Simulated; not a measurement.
**DyAlB2: one candidate of a structure search**

Aim: relax a trial structure of DyAlB2 and see where it ends.

Computed with an electronic-structure code (DFT PBE, scalar-relativistic, plane waves, PAW; 4f electrons in the core of a trivalent norm-conserving potential, unless a step's input says otherwise).

## 1. The system as given

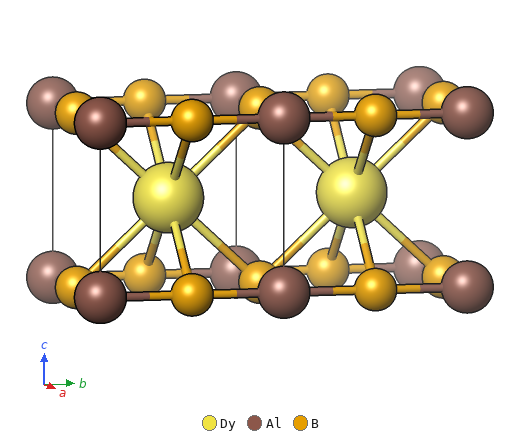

The starting structure, seen slightly off an axis (dysprosium yellow, aluminium brown, boron amber). 1×2×1 cells are drawn. Atoms on the faces are drawn again on the opposite ones.

Coordinates:

```cif
data_structure
_symmetry_space_group_name_H-M 'P4/mmm'
_symmetry_Int_Tables_number 123
_cell_length_a 3.7843
_cell_length_b 3.7843
_cell_length_c 3.5020
_cell_angle_alpha 90.000
_cell_angle_beta 90.000
_cell_angle_gamma 90.000
_cell_volume 50.15
loop_
_atom_site_label
_atom_site_type_symbol
_atom_site_symmetry_multiplicity
_atom_site_Wyckoff_symbol
_atom_site_fract_x
_atom_site_fract_y
_atom_site_fract_z
_atom_site_occupancy
Dy1 Dy 1 d 0.50000 0.50000 0.50000 1
Al1 Al 1 a 0.00000 0.00000 0.00000 1
B1 B 2 f 0.50000 0.00000 0.00000 1
```

The cell is invented: species swapped into a database cell of CaH2Pd (P4/mmm, No. 123), with Dy on the Ca sites, B on the H sites and Al on the Pd sites. Its size is a rough estimate.

## 2. The guess as it stands, on a coarse mesh

The input, input.yaml:

```yaml
crystal:
  lattice:
    - [3.78425069, 0.0, 0.0]
    - [0.0, 3.78425069, 0.0]
    - [0.0, 0.0, 3.50199158]
  atoms:
    - { symbol: Dy, position: [0.5, 0.5, 0.5] }
    - { symbol: Al, position: [0.0, 0.0, 0.0] }
    - { symbol: B, position: [0.5, 0.0, 0.0] }
    - { symbol: B, position: [0.0, 0.5, 0.0] }
basis:
  ecutwfc: 630
kpoints:
  mp_grid: { grid: [4, 4, 6] }
hamiltonian:
  xc: pbe
  pseudopotentials:
    kind: paw
    paw: { Dy: "pseudopotentials/pbe/nc/lanthanide_3plus/Dy.nc.paw" }
scf:
  occupations: { method: gaussian, width: 0.1 }
  lower_state_search: "off"
output:
  forces: true
  stress: true
  eigenvalues: true
```

Command:

```bash
> dft run input.yaml --threads 1 --pin off --max-ram 2560MiB --backend cpu --events-out ev --progress --plain --runs-dir out
```

Output, cut to the lines that bear on the results:

```text
Warning: RAYON_NUM_THREADS=1 ignored (pool sized by the plan → 1); use --threads N
Dy: read from a norm-conserving record beside PAW files; such a site has no one-centre terms, and under a hybrid no exact exchange with its core (scaled_semilocal), whatever hamiltonian.pseudopotentials.frozen_core_exchange says
[...]
Pseudopotentials: kind: paw
Pseudopotential: Dy, nc, valence charge 11, recommended cutoff 625.861884 eV (normal), <dir>
Pseudopotential: Al, paw, valence charge 3, recommended cutoff 420 eV (normal), Al.paw
Pseudopotential: B, paw, valence charge 3, recommended cutoff 420 eV (normal), B.paw
Functional definition: PBE
[...]
Crystal: 4 atoms, lattice volume = 50.150 Å³
Basis set: ecut = 630 eV, 1807 PW (Γ), exchange–correlation on 64×64×60 points (8 copies of the dense FFT grid, shifted against one another)
Bands: 14, of which v1, the nominal top of the filled ones, is band 10 counted from 1 (9 counted from 0)
Symmetry: 16 space group operations
Space group: P4/mmm (ITA 123), of the structure as read, at distance tolerance 3.7e-5 Å
k-points: 24 of 96
[...]
SCF iter   1: F=—  HF=-2029.169828 eV  |F-HF|=—  |Δ(HF+E_count)|=         —  Δρ=6.13e-2  dr2=3.08e0  ethr=3.10e-3  ⟨swp⟩=6.9  Hψ=2140  notcnv=0
[...]
SCF iter   7: F=-2027.997642 eV  HF=-2027.997642 eV  |F-HF|=1.11e-8  |Δ(HF+E_count)|=   4.93e-7  Δρ=9.81e-6  dr2=3.85e-8  ethr=5.00e-10  ⟨swp⟩=10.0  Hψ=2191  notcnv=0
[...]
SCF converged after 7 iterations
Free energy (F): -2027.997642 eV
[...]
E sigma→0 (E₀):  -2027.996455 eV
Entropy (-TS):   -0.002374 eV (-0.593 meV/atom)
Fermi energy:    11.575536 eV
[...]
--- Forces (eV/Å), atoms counted from 1 ---
  atom   1  Dy     0.00000000     0.00000000     0.00000000
  atom   2  Al    -0.00000000    -0.00000000     0.00000000
  atom   3  B     -0.00000000     0.00000000     0.00000000
  atom   4  B      0.00000000    -0.00000000     0.00000000
[...]
--- Stress (GPa, compression-positive) ---
       43.073509       0.000000       0.000000
        0.000000      43.073509       0.000000
        0.000000       0.000000      21.100022
  P = ⅓ Tr σ = 35.7490 GPa (357.490 kbar)
--- Band table (eV; the first three rows and the last of 24) ---
  k-point 0: bands = ["-34.4159", "-10.3303", "-10.3303", "-10.2546", "0.2371", "6.7382", "8.1530", "8.1530", "10.5019", "10.9676", "14.6089", "15.2340", "15.2340", "15.3502"]
[...]
```

It took 7 s on 1 thread of Intel Xeon at 2.50GHz (Skylake/Cascade Lake), shared host; peak memory 0.32 GiB.

Read-out: pressure 35.7 GPa, largest force 0.00 eV/Å, gap on this mesh none (metal). A guess like this is first relaxed loosely on the coarse mesh.

## 3. Coarse relaxation

input.yaml: that of step 2 with these lines changed.

```diff
@@ -26 +26,6 @@
   eigenvalues: true
+relax:
+  adjacent_minimum: "off"
+  f_tol: 0.04
+  max_steps: 70
+  cell: { stress_tol: 0.4 }
```

Command:

```bash
> dft run input.yaml --threads 1 --pin off --max-ram 2560MiB --backend cpu --events-out ev --progress --plain --runs-dir out
```

Output:

```text
Warning: RAYON_NUM_THREADS=1 ignored (pool sized by the plan → 1); use --threads N
Dy: read from a norm-conserving record beside PAW files; such a site has no one-centre terms, and under a hybrid no exact exchange with its core (scaled_semilocal), whatever hamiltonian.pseudopotentials.frozen_core_exchange says
Engine: dft, x86_64-unknown-linux-gnu
[... 5 set-up lines as earlier in the session ...]
  parameter kappa = 0.804
  parameter beta = 0.06672455060314922
  exchange = pbe_x(kappa = kappa, mu = beta*pi^2/3)
  correlation = pbe_c(beta = beta)
Crystal: 4 atoms, lattice volume = 50.150 Å³
Basis set: ecut = 630 eV, 1807 PW (Γ), exchange–correlation on 64×64×60 points (8 copies of the dense FFT grid, shifted against one another)
Bands: 14, of which v1, the nominal top of the filled ones, is band 10 counted from 1 (9 counted from 0)
[... 2 set-up lines as earlier in the session ...]
k-points: 24 of 96
Non-local potential: Dy, projectors of the file, l = 0: 2, l = 1: 2, l = 2: 2, l = 3: 1
Non-local potential: Al, projectors of the file, l = 0: 2, l = 1: 2, l = 2: 1
Non-local potential: B, projectors of the file, l = 0: 2, l = 1: 2, l = 2: 1
PAW form: soft (Blöchl's): semilocal exchange-correlation on the pseudo side does not see the compensation charge
PAW one-centre angular grid: Al, 110 points (default); XC on 64 Gauss nodes
PAW one-centre angular grid: B, 110 points (default); XC on 64 Gauss nodes
Initial density: superposition of atomic densities (chi_scale 0.1, normalization cell, long waves kept (reshape's long-wave potential 0.00 eV rms))
Initial wavefunctions: pseudopotential atomic-orbital guess
Functional: x = pbe(κ = 0.804, μ = 0.2195149727645171), c = pbe(β = 0.06672455060314922)
SCF iter   1: F=—  HF=-2029.169828 eV  |F-HF|=—  |Δ(HF+E_count)|=         —  Δρ=6.13e-2  dr2=3.08e0  ethr=3.10e-3  ⟨swp⟩=6.9  Hψ=2140  notcnv=0
preconditioner: auto → none  [insulator: Δε(μ)=0.215 eV  Ē_g=12.869 eV  σ=0.100 eV  W_gap=0.81  n_scr=6 (ndim 8)  ℏωp=22.2 eV  f_vac=0.000  D(μ)=0.65/eV (n_scr^D=0)  ε∞_Penn≈4.0]
SCF iter   2: F=—  HF=-2028.055637 eV  |F-HF|=—  |Δ(HF+E_count)|=    1.11e0  Δρ=1.57e-2  dr2=1.07e-1  ethr=3.10e-3  ⟨swp⟩=3.5  Hψ=965  notcnv=0  defer=1
SCF iter   3: F=—  HF=-2028.003376 eV  |F-HF|=—  |Δ(HF+E_count)|=   5.23e-2  Δρ=5.68e-3  dr2=1.02e-2  ethr=5.34e-4  ⟨swp⟩=2.9  Hψ=635  notcnv=0  defer=1
SCF iter   4: F=—  HF=-2027.997848 eV  |F-HF|=—  |Δ(HF+E_count)|=   5.53e-3  Δρ=7.60e-4  dr2=4.68e-4  ethr=5.11e-5  ⟨swp⟩=2.5  Hψ=643  notcnv=0  defer=1
SCF iter   5: F=—  HF=-2027.997713 eV  |F-HF|=—  |Δ(HF+E_count)|=   1.35e-4  Δρ=2.01e-4  dr2=1.45e-5  ethr=2.34e-6  ⟨swp⟩=3.0  Hψ=645  notcnv=0  defer=1
SCF iter   6: F=—  HF=-2027.997643 eV  |F-HF|=—  |Δ(HF+E_count)|=   7.02e-5  Δρ=4.51e-5  dr2=9.85e-7  ethr=7.25e-8  ⟨swp⟩=3.0  Hψ=700  notcnv=0  defer=1
SCF iter   7: F=-2027.997642 eV  HF=-2027.997642 eV  |F-HF|=1.11e-8  |Δ(HF+E_count)|=   4.93e-7  Δρ=9.81e-6  dr2=3.85e-8  ethr=5.00e-10  ⟨swp⟩=10.0  Hψ=2191  notcnv=0
SCF 1 converged in 7 iterations: F = -2027.997642 eV  dr2 = 3.85e-8
relax step   1: F+E_penalty+E_count = -2027.99764218 eV  Δ(F+E_penalty+E_count) = +0.000e0 eV  max|allowed force component| = 2.712e-30 eV/Å  Δτ_max = 0.0000 Å  P = +35.749 GPa  Ω = 50.150 Å³  (7 SCF iters, dr2 threshold 1.00e-7 eV, accepted)
Crystal: 4 atoms, lattice volume = 56.699 Å³
Basis set: ecut = 630 eV, 2011 PW (Γ), exchange–correlation on 64×64×60 points (8 copies of the dense FFT grid, shifted against one another)
Initial density: handed on by an earlier stage of this run
Initial wavefunctions: those handed on with the density
iter 1 solved again at ethr=5.54e-4 eV; its pass at ethr=3.10e-3 eV (dr2=1.11e-1 eV) is discarded
SCF iter   1: F=—  HF=-2028.959403 eV  |F-HF|=—  |Δ(HF+E_count)|=         —  Δρ=1.04e-2  dr2=1.12e-1  ethr=5.54e-4  ⟨swp⟩=1.8  Hψ=2862  notcnv=0
preconditioner: auto → none  [insulator: Δε(μ)=0.255 eV  Ē_g=6.686 eV  σ=0.100 eV  W_gap=0.87  n_scr=10 (ndim 8)  ℏωp=17.1 eV  f_vac=0.000  D(μ)=0.60/eV (n_scr^D=0)  ε∞_Penn≈7.5]
SCF iter   2: F=—  HF=-2028.921435 eV  |F-HF|=—  |Δ(HF+E_count)|=   3.80e-2  Δρ=2.25e-3  dr2=2.69e-3  ethr=5.54e-4  ⟨swp⟩=2.8  Hψ=611  notcnv=0
SCF iter   3: F=—  HF=-2028.919481 eV  |F-HF|=—  |Δ(HF+E_count)|=   1.95e-3  Δρ=9.18e-4  dr2=3.79e-4  ethr=1.35e-5  ⟨swp⟩=3.0  Hψ=609  notcnv=0
SCF iter   4: F=—  HF=-2028.919304 eV  |F-HF|=—  |Δ(HF+E_count)|=   1.77e-4  Δρ=1.90e-4  dr2=2.49e-5  ethr=1.90e-6  ⟨swp⟩=2.5  Hψ=553  notcnv=0
SCF iter   5: F=—  HF=-2028.919298 eV  |F-HF|=—  |Δ(HF+E_count)|=   6.48e-6  Δρ=4.16e-5  dr2=6.71e-7  ethr=1.25e-7  ⟨swp⟩=3.0  Hψ=592  notcnv=0
SCF iter   6: F=-2028.919298 eV  HF=-2028.919298 eV  |F-HF|=6.08e-9  |Δ(HF+E_count)|=   1.32e-7  Δρ=5.51e-6  dr2=1.81e-8  ethr=2.00e-9  ⟨swp⟩=8.5  Hψ=2039  notcnv=0
SCF 2 converged in 6 iterations: F = -2028.919298 eV  dr2 = 1.81e-8
relax step   2: F+E_penalty+E_count = -2028.91929776 eV  Δ(F+E_penalty+E_count) = -9.217e-1 eV  max|allowed force component| = 1.615e-29 eV/Å  Δτ_max = 0.0000 Å  P = +13.383 GPa  Ω = 56.699 Å³  energy of the carried Pulay correction = -2.979e-3 eV  (6 SCF iters, dr2 threshold 4.00e-7 eV, accepted)
Crystal: 4 atoms, lattice volume = 60.653 Å³
Basis set: ecut = 630 eV, 2155 PW (Γ), exchange–correlation on 64×64×60 points (8 copies of the dense FFT grid, shifted against one another)
iter 1 solved again at ethr=3.08e-4 eV; its pass at ethr=3.10e-3 eV (dr2=6.17e-2 eV) is discarded
SCF iter   1: F=—  HF=-2029.194458 eV  |F-HF|=—  |Δ(HF+E_count)|=         —  Δρ=7.79e-3  dr2=6.32e-2  ethr=3.08e-4  ⟨swp⟩=1.8  Hψ=2808  notcnv=0
preconditioner: auto → none  [insulator: Δε(μ)=0.477 eV  Ē_g=6.370 eV  σ=0.100 eV  W_gap=0.71  n_scr=10 (ndim 8)  ℏωp=16.5 eV  f_vac=0.000  D(μ)=1.99/eV (n_scr^D=18)  ε∞_Penn≈7.7]
SCF iter   2: F=—  HF=-2029.175027 eV  |F-HF|=—  |Δ(HF+E_count)|=   1.94e-2  Δρ=1.64e-3  dr2=1.79e-3  ethr=3.08e-4  ⟨swp⟩=2.8  Hψ=593  notcnv=0
SCF iter   3: F=—  HF=-2029.173749 eV  |F-HF|=—  |Δ(HF+E_count)|=   1.28e-3  Δρ=7.42e-4  dr2=3.43e-4  ethr=8.95e-6  ⟨swp⟩=3.2  Hψ=645  notcnv=0
SCF iter   4: F=—  HF=-2029.173662 eV  |F-HF|=—  |Δ(HF+E_count)|=   8.67e-5  Δρ=1.39e-4  dr2=9.72e-6  ethr=1.72e-6  ⟨swp⟩=2.2  Hψ=527  notcnv=0
iter 5 did not close the SCF: its close was put off for the readings that it lacked (scf_convergence_deferred on its scf_iter line)
SCF iter   5: F=-2029.173660 eV  HF=-2029.173660 eV  |F-HF|=3.41e-8  |Δ(HF+E_count)|=   2.12e-6  Δρ=2.17e-5  dr2=2.46e-7  ethr=4.86e-8  ⟨swp⟩=3.0  Hψ=637  notcnv=0
SCF iter   6: F=-2029.173660 eV  HF=-2029.173660 eV  |F-HF|=1.93e-9  |Δ(HF+E_count)|=   9.26e-8  Δρ=4.98e-6  dr2=1.36e-8  ethr=1.23e-9  ⟨swp⟩=5.5  Hψ=2072  notcnv=0
SCF 3 converged in 6 iterations: F = -2029.173660 eV  dr2 = 1.36e-8
relax step   3: F+E_penalty+E_count = -2029.17365988 eV  Δ(F+E_penalty+E_count) = -2.544e-1 eV  max|allowed force component| = 1.622e-29 eV/Å  Δτ_max = 0.0000 Å  P = +2.833 GPa  Ω = 60.653 Å³  energy of the carried Pulay correction = -4.590e-3 eV  (6 SCF iters, dr2 threshold 4.00e-7 eV, accepted)
[... 12 lines left out ...]
relax step   4: F+E_penalty+E_count = -2029.18689594 eV  Δ(F+E_penalty+E_count) = -1.324e-2 eV  max|allowed force component| = 6.745e-29 eV/Å  Δτ_max = 0.0000 Å  P = +0.342 GPa  Ω = 61.936 Å³  energy of the carried Pulay correction = -5.092e-3 eV  (6 SCF iters, dr2 threshold 4.00e-7 eV, accepted)
[... 12 lines left out ...]
relax step   5: F+E_penalty+E_count = -2029.18720707 eV  Δ(F+E_penalty+E_count) = -3.111e-4 eV  max|allowed force component| = 1.629e-29 eV/Å  Δτ_max = 0.0000 Å  P = -0.021 GPa  Ω = 62.096 Å³  energy of the carried Pulay correction = -5.153e-3 eV  (6 SCF iters, dr2 threshold 4.00e-7 eV, accepted)
[... 12 lines left out ...]
relax step   6: F+E_penalty+E_count = -2029.20676286 eV  Δ(F+E_penalty+E_count) = -1.956e-2 eV  max|allowed force component| = 1.631e-29 eV/Å  Δτ_max = 0.0000 Å  P = +0.426 GPa  Ω = 62.096 Å³  stress off target by 5.16e-1 GPa  SCF on the basis re-selected at this cell (its energy is not comparable with the rows above)  (6 SCF iters)
[... 13 lines left out ...]
relax step   7: F+E_penalty+E_count = -2029.20702450 eV  Δ(F+E_penalty+E_count) = -2.616e-4 eV  max|allowed force component| = 9.220e-30 eV/Å  Δτ_max = 0.0000 Å  P = +0.032 GPa  Ω = 62.312 Å³  energy of the carried Pulay correction = -7.964e-5 eV  (6 SCF iters, dr2 threshold 4.00e-7 eV, accepted)
iter 1 solved again at ethr=2.58e-7 eV; its pass at ethr=3.10e-3 eV (dr2=5.16e-5 eV) is discarded
SCF iter   1: F=—  HF=-2029.207089 eV  |F-HF|=—  |Δ(HF+E_count)|=         —  Δρ=8.60e-6  dr2=4.21e-9  ethr=2.58e-7  ⟨swp⟩=4.5  Hψ=3395  notcnv=0
eigensolver tolerance schedule: the retry pair's looser diagonalisation over-reported the residual by 12238.68 of it (diagonalisation noise at an unbounded share of the residual, at the tolerance the schedule requests for it); recorded, not acted on — ethr = c·dr2/N_el stays at c = 1.0e-1
preconditioner: auto → none  [insulator: Δε(μ)=0.535 eV  Ē_g=6.285 eV  σ=0.100 eV  W_gap=0.75  n_scr=10 (ndim 8)  ℏωp=16.3 eV  f_vac=0.000  D(μ)=2.11/eV (n_scr^D=18)  ε∞_Penn≈7.7]
SCF iter   2: F=—  HF=-2029.207117 eV  |F-HF|=—  |Δ(HF+E_count)|=   2.78e-5  Δρ=4.47e-6  dr2=2.28e-9  ethr=2.11e-11  ⟨swp⟩=4.9  Hψ=1053  notcnv=0
iter 3 did not close the SCF: its close was put off for the readings that it lacked (scf_convergence_deferred on its scf_iter line)
SCF iter   3: F=-2029.207117 eV  HF=-2029.207117 eV  |F-HF|=8.72e-10  |Δ(HF+E_count)|=   2.07e-9  Δρ=2.15e-6  dr2=2.51e-10  ethr=1.14e-11  ⟨swp⟩=3.5  Hψ=721  notcnv=0
iter 4 did not close the SCF: its close was put off for the readings that it lacked (scf_convergence_deferred on its scf_iter line)
SCF iter   4: F=-2029.207117 eV  HF=-2029.207117 eV  |F-HF|=1.29e-10  |Δ(HF+E_count)|=  7.62e-10  Δρ=8.38e-7  dr2=4.60e-11  ethr=1.25e-12  ⟨swp⟩=2.8  Hψ=617  notcnv=0
iter 5 did not close the SCF: its close was put off for the readings that it lacked (scf_convergence_deferred on its scf_iter line)
SCF iter   5: F=-2029.207117 eV  HF=-2029.207117 eV  |F-HF|=3.41e-12  |Δ(HF+E_count)|=  1.35e-10  Δρ=2.19e-7  dr2=1.71e-11  ethr=1.00e-12  ⟨swp⟩=2.0  Hψ=442  notcnv=0
SCF iter   6: F=-2029.207117 eV  HF=-2029.207117 eV  |F-HF|=2.73e-12  |Δ(HF+E_count)|=  3.41e-12  Δρ=8.59e-8  dr2=4.70e-12  ethr=1.00e-12  ⟨swp⟩=4.3  Hψ=1489  notcnv=0
SCF 8 converged in 6 iterations: F = -2029.207117 eV  dr2 = 4.70e-12
relax step   8: F+E_penalty+E_count = -2029.20711678 eV  Δ(F+E_penalty+E_count) = -9.228e-5 eV  max|allowed force component| = 1.166e-29 eV/Å  Δτ_max = 0.0000 Å  P = +0.033 GPa  Ω = 62.312 Å³  stress off target by 4.81e-2 GPa  SCF on the basis re-selected at this cell (its energy is not comparable with the rows above)  (6 SCF iters)
basis re-selected at this cell: Δ(F+E_penalty+E_count) = -9.228e-5 eV, ΔP = +0.000 GPa vs the last step (what re-selecting the basis moved, of the pressure what is left beyond the Pulay correction that the steps carried, after the strain that the cell walked since its last selection, with what the two solves' SCF thresholds leave and, on support functions, any second-order correction that the steps lacked; it is no measure of the basis error at this ecutwfc). This SCF's stress stands 4.81e-2 GPa from its target on what of the cell is left free (relax.cell.stress_tol is 4.00e-1 GPa) and its largest allowed force component is 1.17e-29 eV/Å (relax.f_tol is 4.00e-2 eV/Å): within both
SCF converged after 6 iterations
Free energy (F): -2029.207117 eV
Harris-Foulkes:  -2029.207117 eV  (|F-HF|=2.73e-12)
Internal energy: -2029.196582 eV  (E = F + TS)
E sigma→0 (E₀):  -2029.201849 eV
Entropy (-TS):   -0.010535 eV (-2.634 meV/atom)
Fermi energy:    9.075350 eV
--- Per-component energies (eV) ---
  E_band       = -98.333698
  E_kinetic    = 398.735848
  E_local      = -640.609431  (includes V_loc(G=0)·N_el)
  E_nonlocal   = 60.942754
  E_hartree    = 197.488799
  E_xc         = -399.483038
  E_vxc        = -303.079784  (∫ρ·V_xc dr)
  E_paw        = -624.877014  (= ΣΔE_a)
  E_vpaw       = -9.300724  (= ΣTr[D̂ρ^β])
  E_aug_tail   = -0.000001  (compensation charges beyond the density's cutoff)
  E_ewald      = -1021.394498
  E_smearing   = -0.010535  (= −TS)
  E_closure    = 0.000000  (closes the sum)
  Σ components = -2029.207117   (vs F -2029.207117, Δ=0.00e0)
--- Forces (eV/Å), atoms counted from 1 ---
  atom   1  Dy     0.00000000     0.00000000     0.00000000
  atom   2  Al    -0.00000000    -0.00000000     0.00000000
  atom   3  B     -0.00000000     0.00000000     0.00000000
  atom   4  B      0.00000000     0.00000000     0.00000000
  max |Σ_I F_I| component: 1.65e-29 eV/Å
--- Stress (GPa, compression-positive) ---
        0.025222       0.000000       0.000000
        0.000000       0.025222       0.000000
        0.000000       0.000000       0.048077
  P = ⅓ Tr σ = 0.0328 GPa (0.328 kbar)
--- Band table (eV; the first three rows and the last of 24) ---
  k-point 0: bands = ["-37.8827", "-13.6726", "-13.6726", "-13.5813", "-1.3037", "4.1875", "5.8477", "5.8477", "8.3331", "8.5880", "11.7289", "11.8251", "11.8251", "12.1677"]
  k-point 1: bands = ["-37.8796", "-13.6637", "-13.6625", "-13.6625", "-1.0145", "4.4083", "5.7162", "5.7162", "6.7990", "9.6072", "10.2761", "10.9989", "10.9989", "12.3646"]
  k-point 2: bands = ["-37.8734", "-13.8231", "-13.6421", "-13.6421", "-0.3115", "4.9669", "5.0203", "5.4366", "5.4366", "8.4507", "10.5957", "10.5957", "11.3634", "12.8511"]
  k-point 23: bands = ["-37.8652", "-13.8595", "-13.7221", "-13.7221", "2.0676", "2.0676", "2.9948", "6.7670", "7.2380", "8.1025", "8.1025", "11.5564", "13.6014", "13.8975"]
--- Relaxed structure (6 steps of the walk, 6 accepted, 2 SCFs on fresh bases) ---
  F+E_penalty+E_count = -2029.20711678 eV   max|allowed force component| = 1.166e-29 eV/Å   (the final SCF, on the basis selected at the relaxed cell)
  cell:  # Å, volume = 62.3124 Å³
    - [4.115784470454248, -4.4467693560845015e-34, 0.0]
    - [-4.4467693560845015e-34, 4.115784470454248, 0.0]
    - [0.0, 0.0, 3.6784885510047434]
  atoms:
    - { symbol: Dy, position: [0.5, 0.5, 0.5] }
    - { symbol: Al, position: [-3.199468747000363e-36, 6.709565527690082e-37, 0.0] }
    - { symbol: B, position: [0.5, 1.3916135909283058e-36, 0.0] }
    - { symbol: B, position: [-1.803506363600399e-35, 0.5, 0.0] }
```

Wall time 71 s (1 thread of Intel Xeon at 2.50GHz (Skylake/Cascade Lake), shared host); peak memory 0.37 GiB.

Step by step:

| step | E - E(step 1) (eV/cell) | largest force component (eV/Å) | pressure (GPa) | volume (Å³) |
| --- | --- | --- | --- | --- |
| 1 | 0.0000 | 0.0000 | 35.75 | 50.15 |
| 2 | -0.9217 | 0.0000 | 13.38 | 56.70 |
| 3 | -1.1760 | 0.0000 | 2.83 | 60.65 |
| 4 | -1.1893 | 0.0000 | 0.34 | 61.94 |
| 5 | -1.1896 | 0.0000 | -0.02 | 62.10 |
| 6 | -1.2091 | 0.0000 | 0.43 | 62.10 |
| 7 | -1.2094 | 0.0000 | 0.03 | 62.31 |
| 8 | -1.2095 | 0.0000 | 0.03 | 62.31 |

Step 1 is the start. Steps 6, 8 each repeat the geometry before them on a plane-wave basis chosen anew, so the energy can jump there without any move.

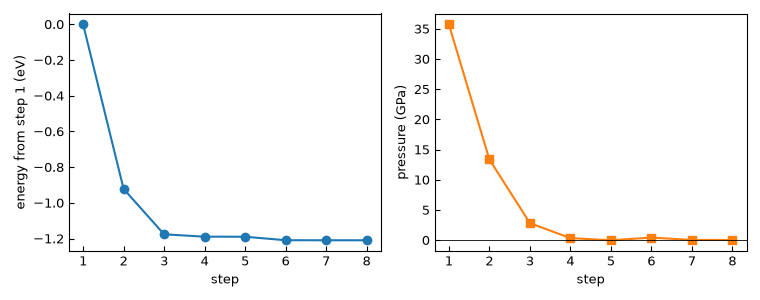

Energy and pressure along the relaxation.

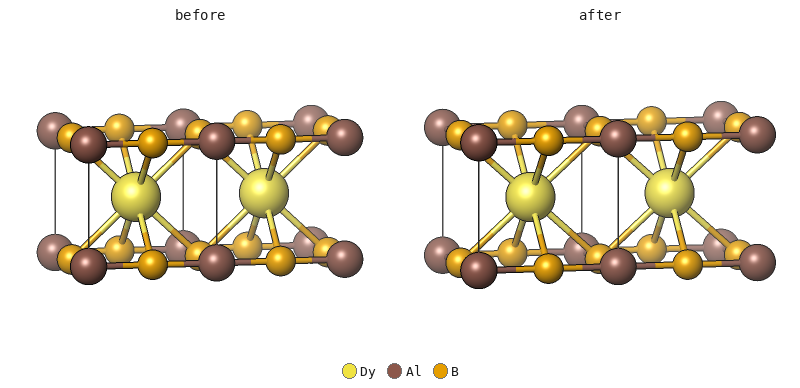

Before and after, at one scale.

|  | before | after | change |
| --- | --- | --- | --- |
| a (Å) | 3.784 | 4.116 | +8.8 % |
| b (Å) | 3.784 | 4.116 | +8.8 % |
| c (Å) | 3.502 | 3.678 | +5.0 % |
| volume (Å³/atom) | 12.54 | 15.58 | +24.3 % |
| shortest distance (Å) | 1.892 | 2.058 | +8.8 % |
| space group (0.01 Å) | P4/mmm | P4/mmm | same |

The run keeps the 16 symmetry operations of the start, so it could not have lowered the symmetry.

(Continued in part 2 of 2.)
